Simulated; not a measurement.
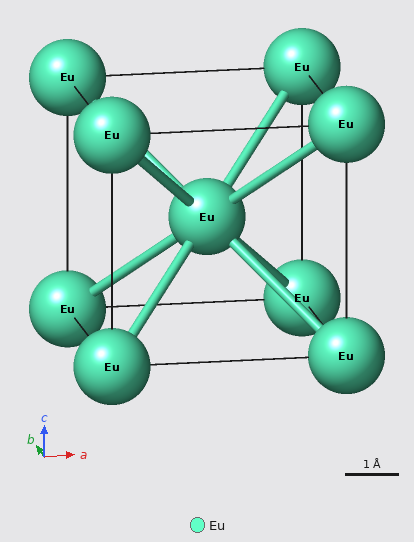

**Figure 1.** The starting structure (ball-and-stick view of the cell 2 times as large as that of the calculation, set on its symmetry axes, seen slightly off an axis). Near neighbours in the crystal (not all of them lie inside the picture): Eu has 8 Eu at 3.94 Å.

## Geometry relaxation of Eu (part 1 of 2)

- system: Eu (1 atom in the cell)
- method: DFT, PBE, PAW with the program's default frozen-core files, scalar-relativistic, spin-polarised

The structure derives from an entry of the Crystallography Open Database. It belongs to a series of runs on one base structure; here: relaxed, PAW files. Figures and captions count atoms from 1; the log counts them from 0 in places.

Input:
```yaml
crystal:
  lattice:
    - [-2.2755, 2.2755, 2.2755]
    - [2.2755, -2.2755, 2.2755]
    - [2.2755, 2.2755, -2.2755]
  atoms:
    - { symbol: Eu, position: [0.0, 0.0, 0.0], spin: 7.0 }
magnetization:
  spin_polarized: true
kpoints:
  mp_grid: { grid: [16, 16, 16] }
scf:
  occupations: { method: fermi_dirac, width: 0.05 }
hamiltonian:
  xc: pbe
  pseudopotentials: { kind: paw }
output:
  forces: true
  stress: true
relax:
  f_tol: 0.003
  max_steps: 80
  cell: {}
```

Command:
```bash
dft run input.yaml --threads 4 --pin off --max-ram 10240MiB --backend cpu --events-out ev --progress --plain --runs-dir out
```

Output:
```
Engine: dft, aarch64-unknown-linux-gnu
Pseudopotentials: kind: paw
Pseudopotential: Eu, paw, valence charge 17, recommended cutoff 420 eV (normal), Eu.paw
Functional definition: PBE
  parameter kappa = 0.804
  parameter beta = 0.06672455060314922
  exchange = pbe_x(kappa = kappa, mu = beta*pi^2/3)
  correlation = pbe_c(beta = beta)
Crystal: 1 atoms, lattice volume = 47.129 Å³
Basis set: ecut = 420 eV, 935 PW (Γ), exchange–correlation on 54×54×54 points (8 copies of the dense FFT grid, shifted against one another)
Bands: 16, of which v1, the nominal top of the filled ones, is band 9 counted from 1 (8 counted from 0)
Symmetry: 48 space group operations
Space group: Im-3m (ITA 229), of the structure as read, at distance tolerance 3.6e-5 Å
Magnetic group: BNS 229.140 (UNI 1642), of the structure as read, at distance tolerance 3.6e-5 Å
k-points: 145 of 4096
Non-local potential: Eu, projectors of the file, l = 0: 3, l = 1: 2, l = 2: 2, l = 3: 3
PAW form: soft (Blöchl's): semilocal exchange-correlation on the pseudo side does not see the compensation charge
PAW one-centre angular grid: Eu, 590 points (default); XC on 64 Gauss nodes
Initial density: superposition of atomic densities (chi_scale 0.1, normalization cell)
Starting moments: Σ|m| = 7 μB on 1 of 1 site
Initial wavefunctions: pseudopotential atomic-orbital guess
Functional: x = pbe(κ = 0.804, μ = 0.2195149727645171), c = pbe(β = 0.06672455060314922)
iter 1 solved again at ethr=2.12e-3 eV; its pass at ethr=3.10e-3 eV (dr2=3.60e-1 eV) is discarded
SCF iter   1: F=—  HF=-8765.356152 eV  |F-HF|=—  |Δ(HF+E_count)|=         —  Δρ=4.67e-2 (↑4.67e-2 ↓1.83e-2)  dr2=3.65e-1  dr2_m=4.33e-1  M=7.187 μB ∫|m|=7.187 μB  β_m=0.30  ethr=2.12e-3  ⟨swp⟩=1.0  Hψ=27594  notcnv=0
Mixer restart at iter 1: flushing history
preconditioner: auto → Kerker (q_TF=auto, 2.302 Å⁻¹)  [metal: Δε(μ)=0.003 eV  Ē_g=3.714 eV  σ=0.050 eV  W_gap=0.01  n_scr=12 (ndim 8)  ℏωp=16.2 eV  f_vac=0.000  D(μ)=4.97/eV (n_scr^D=78)]
spin=Collinear: Kerker preconditioning applied to the charge; magnetization (m = ρ↑ − ρ↓) channel mixes plain (no charge-response kernel on spin).
SCF iter   2: F=—  HF=-8765.685845 eV  |F-HF|=—  |Δ(HF+E_count)|=   3.30e-1  Δρ=2.92e-2 (↑2.92e-2 ↓1.28e-2)  dr2=1.22e-1  dr2_m=1.82e-1  M=7.185 μB ∫|m|=7.185 μB  β_m=0.47  ethr=2.12e-3  ⟨swp⟩=3.0  Hψ=9203  notcnv=0
SCF iter   3: F=—  HF=-8766.124335 eV  |F-HF|=—  |Δ(HF+E_count)|=   4.38e-1  Δρ=1.64e-2 (↑1.64e-2 ↓3.96e-3)  dr2=7.41e-2  dr2_m=4.13e-2  M=7.241 μB ∫|m|=7.241 μB  β_m=0.71  ethr=7.19e-4  ⟨swp⟩=2.7  Hψ=10897  notcnv=0
SCF iter   4: F=—  HF=-8766.423368 eV  |F-HF|=—  |Δ(HF+E_count)|=   2.99e-1  Δρ=5.40e-3 (↑5.40e-3 ↓2.86e-3)  dr2=3.69e-2  dr2_m=1.88e-3  M=7.331 μB ∫|m|=7.331 μB  β_m=0.85  ethr=4.36e-4  ⟨swp⟩=3.2  Hψ=12065  notcnv=0
SCF iter   5: F=—  HF=-8766.456025 eV  |F-HF|=—  |Δ(HF+E_count)|=   3.27e-2  Δρ=1.02e-3 (↑1.02e-3 ↓9.99e-4)  dr2=2.18e-3  dr2_m=7.52e-5  M=7.346 μB ∫|m|=7.346 μB  β_m=0.93  ethr=2.17e-4  ⟨swp⟩=3.4  Hψ=12528  notcnv=0  defer=11
SCF iter   6: F=—  HF=-8766.457098 eV  |F-HF|=—  |Δ(HF+E_count)|=   1.07e-3  Δρ=8.73e-4 (↑8.73e-4 ↓3.10e-4)  dr2=6.97e-4  dr2_m=8.73e-5  M=7.333 μB ∫|m|=7.333 μB  β_m=0.96  ethr=1.28e-5  ⟨swp⟩=2.1  Hψ=9700  notcnv=0  defer=59
SCF iter   7: F=—  HF=-8766.457243 eV  |F-HF|=—  |Δ(HF+E_count)|=   1.45e-4  Δρ=8.49e-5 (↑8.49e-5 ↓5.94e-5)  dr2=7.39e-6  dr2_m=9.73e-7  M=7.332 μB ∫|m|=7.332 μB  β_m=0.98  ethr=4.10e-6  ⟨swp⟩=2.0  Hψ=8526  notcnv=0  defer=67
SCF iter   8: F=—  HF=-8766.454133 eV  |F-HF|=—  |Δ(HF+E_count)|=   3.11e-3  Δρ=2.72e-5 (↑2.72e-5 ↓1.43e-5)  dr2=2.91e-7  dr2_m=1.17e-7  M=7.333 μB ∫|m|=7.333 μB  β_m=0.99  ethr=4.34e-8  ⟨swp⟩=2.0  Hψ=7254  notcnv=0  defer=66
SCF iter   9: F=—  HF=-8766.454135 eV  |F-HF|=—  |Δ(HF+E_count)|=   1.56e-6  Δρ=9.52e-6 (↑9.52e-6 ↓7.12e-6)  dr2=3.38e-8  dr2_m=2.22e-8  M=7.334 μB ∫|m|=7.334 μB  β_m=1.00  ethr=1.71e-9  ⟨swp⟩=2.0  Hψ=7169  notcnv=0  defer=67
SCF iter  10: F=—  HF=-8766.454135 eV  |F-HF|=—  |Δ(HF+E_count)|=   2.35e-7  Δρ=6.74e-6 (↑6.74e-6 ↓3.86e-6)  dr2=1.64e-8  dr2_m=9.04e-9  M=7.334 μB ∫|m|=7.334 μB  β_m=1.00  ethr=1.99e-10  ⟨swp⟩=2.0  Hψ=7221  notcnv=0  defer=67
SCF iter  11: F=-8766.454135 eV  HF=-8766.454135 eV  |F-HF|=2.46e-9  |Δ(HF+E_count)|=   7.88e-8  Δρ=1.51e-6 (↑1.51e-6 ↓1.29e-6)  dr2=7.38e-10  dr2_m=6.87e-10  M=7.335 μB ∫|m|=7.335 μB  ethr=9.66e-11  ⟨swp⟩=2.3  Hψ=15039  notcnv=0
SCF 1 converged in 11 iterations: F = -8766.454135 eV  dr2 = 7.38e-10
  greatest PAW one-centre occupation: 1.001 electrons in one spin orbital (limit 2), on the Eu atom at site 0 (counted from 0), in its partial waves of l = 0
relax step   1: F+E_penalty+E_count = -8766.45413514 eV  Δ(F+E_penalty+E_count) = +0.000e0 eV  max|allowed force component| = 0.000e0 eV/Å  Δτ_max = 0.0000 Å  P = -1.256 GPa  Ω = 47.129 Å³  (11 SCF iters, dr2 threshold 1.00e-7 eV, accepted)
Crystal: 1 atoms, lattice volume = 45.611 Å³
Initial density: handed on by an earlier stage of this run
Starting moments: Σ|m| = 7 μB on 1 of 1 site; this step starts from the density that it was given
Initial wavefunctions: those handed on with the density
iter 1 solved again at ethr=4.69e-6 eV; its pass at ethr=3.10e-3 eV (dr2=7.97e-4 eV) is discarded
SCF iter   1: F=—  HF=-8766.458559 eV  |F-HF|=—  |Δ(HF+E_count)|=         —  Δρ=5.89e-3 (↑5.89e-3 ↓4.86e-3)  dr2=7.74e-4  dr2_m=1.20e-2  M=7.344 μB ∫|m|=7.344 μB  β_m=0.30  ethr=4.69e-6  ⟨swp⟩=1.9  Hψ=28227  notcnv=0
preconditioner: auto → Kerker (q_TF=auto, 2.314 Å⁻¹)  [metal: Δε(μ)=0.012 eV  Ē_g=11.388 eV  σ=0.050 eV  W_gap=0.06  n_scr=12 (ndim 8)  ℏωp=21.3 eV  f_vac=0.000  D(μ)=1.52/eV (n_scr^D=12)]
spin=Collinear: Kerker preconditioning applied to the charge; magnetization (m = ρ↑ − ρ↓) channel mixes plain (no charge-response kernel on spin).
SCF iter   2: F=—  HF=-8766.461343 eV  |F-HF|=—  |Δ(HF+E_count)|=   2.78e-3  Δρ=4.00e-3 (↑4.00e-3 ↓3.58e-3)  dr2=2.45e-4  dr2_m=5.98e-3  M=7.339 μB ∫|m|=7.339 μB  β_m=0.65  ethr=4.56e-6  ⟨swp⟩=2.1  Hψ=6793  notcnv=0
SCF iter   3: F=—  HF=-8766.465158 eV  |F-HF|=—  |Δ(HF+E_count)|=   3.82e-3  Δρ=5.71e-4 (↑5.71e-4 ↓3.32e-4)  dr2=3.34e-5  dr2_m=8.26e-5  M=7.325 μB ∫|m|=7.325 μB  β_m=0.56  ethr=1.44e-6  ⟨swp⟩=2.0  Hψ=8761  notcnv=0
SCF iter   4: F=—  HF=-8766.465120 eV  |F-HF|=—  |Δ(HF+E_count)|=   3.84e-5  Δρ=2.48e-4 (↑2.48e-4 ↓1.63e-4)  dr2=3.23e-5  dr2_m=8.95e-6  M=7.321 μB ∫|m|=7.321 μB  β_m=0.78  ethr=1.96e-7  ⟨swp⟩=2.0  Hψ=8630  notcnv=0
SCF iter   5: F=—  HF=-8766.465214 eV  |F-HF|=—  |Δ(HF+E_count)|=   9.46e-5  Δρ=1.61e-4 (↑1.61e-4 ↓5.95e-5)  dr2=1.66e-5  dr2_m=2.58e-6  M=7.316 μB ∫|m|=7.316 μB  β_m=0.89  ethr=1.90e-7  ⟨swp⟩=2.4  Hψ=6985  notcnv=0
SCF iter   6: F=—  HF=-8766.465240 eV  |F-HF|=—  |Δ(HF+E_count)|=   2.62e-5  Δρ=5.33e-5 (↑5.33e-5 ↓2.48e-5)  dr2=2.99e-6  dr2_m=2.93e-7  M=7.312 μB ∫|m|=7.312 μB  β_m=0.95  ethr=9.78e-8  ⟨swp⟩=2.0  Hψ=7028  notcnv=0
SCF iter   7: F=—  HF=-8766.465242 eV  |F-HF|=—  |Δ(HF+E_count)|=   1.40e-6  Δρ=9.22e-6 (↑7.96e-6 ↓9.22e-6)  dr2=1.01e-7  dr2_m=1.78e-8  M=7.311 μB ∫|m|=7.311 μB  β_m=0.97  ethr=1.76e-8  ⟨swp⟩=2.0  Hψ=7039  notcnv=0
SCF iter   8: F=—  HF=-8766.465242 eV  |F-HF|=—  |Δ(HF+E_count)|=   1.91e-7  Δρ=7.26e-6 (↑7.26e-6 ↓2.52e-6)  dr2=2.00e-8  dr2_m=7.20e-9  M=7.311 μB ∫|m|=7.311 μB  β_m=0.99  ethr=5.92e-10  ⟨swp⟩=2.0  Hψ=6965  notcnv=0
SCF iter   9: F=-8766.465242 eV  HF=-8766.465242 eV  |F-HF|=5.38e-9  |Δ(HF+E_count)|=   6.96e-8  Δρ=5.40e-6 (↑5.40e-6 ↓1.30e-6)  dr2=1.18e-8  dr2_m=3.38e-9  M=7.311 μB ∫|m|=7.311 μB  ethr=1.18e-10  ⟨swp⟩=2.4  Hψ=14942  notcnv=0
SCF 2 converged in 9 iterations: F = -8766.465242 eV  dr2 = 1.18e-8
relax step   2: F+E_penalty+E_count = -8766.46524216 eV  Δ(F+E_penalty+E_count) = -1.111e-2 eV  max|allowed force component| = 0.000e0 eV/Å  Δτ_max = 0.0000 Å  P = -0.934 GPa  Ω = 45.611 Å³  energy of the carried Pulay correction = +6.899e-4 eV  (9 SCF iters, dr2 threshold 1.00e-7 eV, accepted)
Crystal: 1 atoms, lattice volume = 41.716 Å³
Basis set: ecut = 420 eV, 791 PW (Γ), exchange–correlation on 54×54×54 points (8 copies of the dense FFT grid, shifted against one another)
iter 1 solved again at ethr=2.26e-5 eV; its pass at ethr=3.10e-3 eV (dr2=3.84e-3 eV) is discarded
SCF iter   1: F=—  HF=-8766.428170 eV  |F-HF|=—  |Δ(HF+E_count)|=         —  Δρ=1.60e-2 (↑1.60e-2 ↓1.38e-2)  dr2=3.69e-3  dr2_m=8.47e-2  M=7.338 μB ∫|m|=7.338 μB  β_m=0.30  ethr=2.26e-5  ⟨swp⟩=1.3  Hψ=28570  notcnv=0
preconditioner: auto → Kerker (q_TF=auto, 2.349 Å⁻¹)  [metal: Δε(μ)=0.013 eV  Ē_g=11.448 eV  σ=0.050 eV  W_gap=0.06  n_scr=12 (ndim 8)  ℏωp=22.3 eV  f_vac=0.000  D(μ)=1.54/eV (n_scr^D=12)]
spin=Collinear: Kerker preconditioning applied to the charge; magnetization (m = ρ↑ − ρ↓) channel mixes plain (no charge-response kernel on spin).
SCF iter   2: F=—  HF=-8766.448833 eV  |F-HF|=—  |Δ(HF+E_count)|=   2.07e-2  Δρ=1.12e-2 (↑1.12e-2 ↓1.01e-2)  dr2=1.37e-3  dr2_m=4.32e-2  M=7.326 μB ∫|m|=7.326 μB  β_m=0.65  ethr=2.17e-5  ⟨swp⟩=2.0  Hψ=7312  notcnv=0
SCF iter   3: F=—  HF=-8766.476166 eV  |F-HF|=—  |Δ(HF+E_count)|=   2.73e-2  Δρ=7.33e-4 (↑7.33e-4 ↓6.94e-4)  dr2=1.70e-5  dr2_m=1.89e-4  M=7.286 μB ∫|m|=7.286 μB  β_m=0.61  ethr=8.06e-6  ⟨swp⟩=2.0  Hψ=9285  notcnv=0
SCF iter   4: F=—  HF=-8766.476422 eV  |F-HF|=—  |Δ(HF+E_count)|=         —  Δρ=8.99e-4 (↑8.99e-4 ↓3.93e-4)  dr2=3.69e-4  dr2_m=8.37e-5  M=7.276 μB ∫|m|=7.276 μB  β_m=0.61  ethr=1.00e-7  ⟨swp⟩=2.3  Hψ=8988  notcnv=0
Mixer restart at iter 4: flushing history
SCF iter   5: F=—  HF=-8766.476979 eV  |F-HF|=—  |Δ(HF+E_count)|=   5.57e-4  Δρ=3.84e-4 (↑3.84e-4 ↓2.30e-4)  dr2=8.88e-5  dr2_m=1.96e-5  M=7.270 μB ∫|m|=7.270 μB  β_m=0.81  ethr=1.00e-7  ⟨swp⟩=2.0  Hψ=8720  notcnv=0
SCF iter   6: F=—  HF=-8766.477257 eV  |F-HF|=—  |Δ(HF+E_count)|=   2.78e-4  Δρ=5.94e-4 (↑5.94e-4 ↓1.30e-4)  dr2=1.82e-4  dr2_m=3.06e-5  M=7.262 μB ∫|m|=7.262 μB  β_m=0.81  ethr=1.00e-7  ⟨swp⟩=2.0  Hψ=7250  notcnv=0
SCF iter   7: F=—  HF=-8766.477367 eV  |F-HF|=—  |Δ(HF+E_count)|=   1.09e-4  Δρ=8.64e-5 (↑5.26e-5 ↓8.64e-5)  dr2=1.13e-5  dr2_m=3.21e-7  M=7.254 μB ∫|m|=7.254 μB  β_m=0.90  ethr=1.00e-7  ⟨swp⟩=2.1  Hψ=8834  notcnv=0
SCF iter   8: F=—  HF=-8766.477368 eV  |F-HF|=—  |Δ(HF+E_count)|=   1.57e-6  Δρ=2.33e-5 (↑2.27e-5 ↓2.33e-5)  dr2=7.13e-7  dr2_m=1.04e-7  M=7.255 μB ∫|m|=7.255 μB  β_m=0.95  ethr=6.65e-8  ⟨swp⟩=2.4  Hψ=7236  notcnv=0
SCF iter   9: F=—  HF=-8766.477369 eV  |F-HF|=—  |Δ(HF+E_count)|=   9.22e-7  Δρ=7.81e-6 (↑7.81e-6 ↓6.43e-6)  dr2=1.89e-8  dr2_m=1.45e-8  M=7.254 μB ∫|m|=7.254 μB  β_m=0.98  ethr=4.19e-9  ⟨swp⟩=2.0  Hψ=6887  notcnv=0
SCF iter  10: F=—  HF=-8766.477369 eV  |F-HF|=—  |Δ(HF+E_count)|=   1.49e-7  Δρ=5.14e-6 (↑5.14e-6 ↓1.72e-6)  dr2=9.82e-9  dr2_m=3.07e-9  M=7.253 μB ∫|m|=7.253 μB  β_m=0.99  ethr=1.11e-10  ⟨swp⟩=2.0  Hψ=7242  notcnv=0
SCF iter  11: F=-8766.477369 eV  HF=-8766.477369 eV  |F-HF|=1.82e-8  |Δ(HF+E_count)|=   3.05e-8  Δρ=7.01e-6 (↑7.01e-6 ↓1.09e-6)  dr2=1.75e-8  dr2_m=5.01e-9  M=7.253 μB ∫|m|=7.253 μB  ethr=5.78e-11  ⟨swp⟩=2.3  Hψ=14497  notcnv=0
SCF 3 converged in 11 iterations: F = -8766.477369 eV  dr2 = 1.75e-8
  greatest PAW one-centre occupation: 1.002 electrons in one spin orbital (limit 2), on the Eu atom at site 0 (counted from 0), in its partial waves of l = 0
relax step   3: F+E_penalty+E_count = -8766.47736932 eV  Δ(F+E_penalty+E_count) = -1.213e-2 eV  max|allowed force component| = 0.000e0 eV/Å  Δτ_max = 0.0000 Å  P = +0.175 GPa  Ω = 41.716 Å³  energy of the carried Pulay correction = +2.650e-3 eV  (11 SCF iters, dr2 threshold 1.00e-7 eV, accepted)
Crystal: 1 atoms, lattice volume = 42.284 Å³
iter 1 solved again at ethr=4.60e-7 eV; its pass at ethr=3.10e-3 eV (dr2=7.82e-5 eV) is discarded
```

Run time: the run behind this needed 19 s (wall time) on 4 threads of Arm Neoverse V1, with a peak memory of 0.48 GiB. The host was shared, so the time is rough. The program was a development build.
